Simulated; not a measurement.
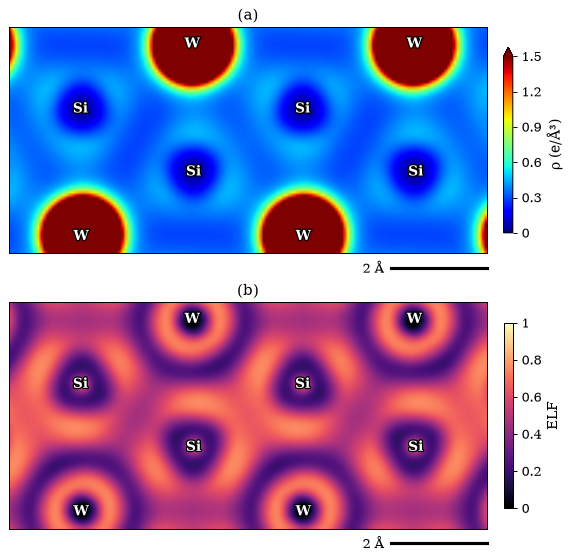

The picture shows: Si2W. (a) valence electron density; (b) electron localisation function on the (001) plane of the conventional cell.

Space group P6₂22; a structure from a database of computed crystals, not necessarily the ambient phase; computed pressure about −5 GPa in this cell.

The calculation used Kohn-Sham DFT of a periodic cell, r2SCAN, built-in PAW.

```xyz
9
Lattice="4.6169 0.0000 0.0000 -2.3084 3.9983 0.0000 0.0000 0.0000 6.6532" Properties=species:S:1:pos:R:3 pbc="T T T"
W     2.3084    0.0000    3.3266
W     1.1542    1.9992    5.5443
W    -1.1542    1.9992    1.1089
Si    1.1331    0.6542    1.1089
Si    3.4837    0.6542    5.5443
Si    0.0000    1.3084    3.3266
Si    1.1753    3.3441    1.1089
Si   -1.1752    3.3441    5.5443
Si    2.3084    2.6899    3.3266
```

What do the fields say about this system?

Atoms in the plane: W and Si.
Si–Si (2.62 Å): the density is about 0.34 e/Å³ at the midpoint; the ELF peaks at about 0.65 between the atoms.
Si–W (2.65 Å): the density is about 0.4 e/Å³ at the midpoint; the ELF peaks at about 0.75 in the valence shell of Si, 0.9 Å from its nucleus, and is about 0.45 at the midpoint.
Si–Si (2.69 Å): ρ is about 0.29 e/Å³ halfway; the ELF peaks at about 0.50 in the valence shell of Si, 0.9 Å from its nucleus, and is about 0.45 at the midpoint.
Between the atoms the lowest density in this plane is 0.29 e/Å³.
The features right at W lie inside the PAW spheres, where the map follows smoothed inner orbitals and isn't to be read closely.

The r2SCAN band structure behind this (9 atoms in its input) took 71 s of wall time on 4 threads of Intel Xeon at 2.5 GHz (Skylake/Cascade Lake), with a peak memory of 1 GiB. The command was `dft run input.yaml --threads 4 --pin off --max-ram 11264MiB --backend cpu --events-out ev --progress --plain --runs-dir out`. The host was shared, and the program was a development build.
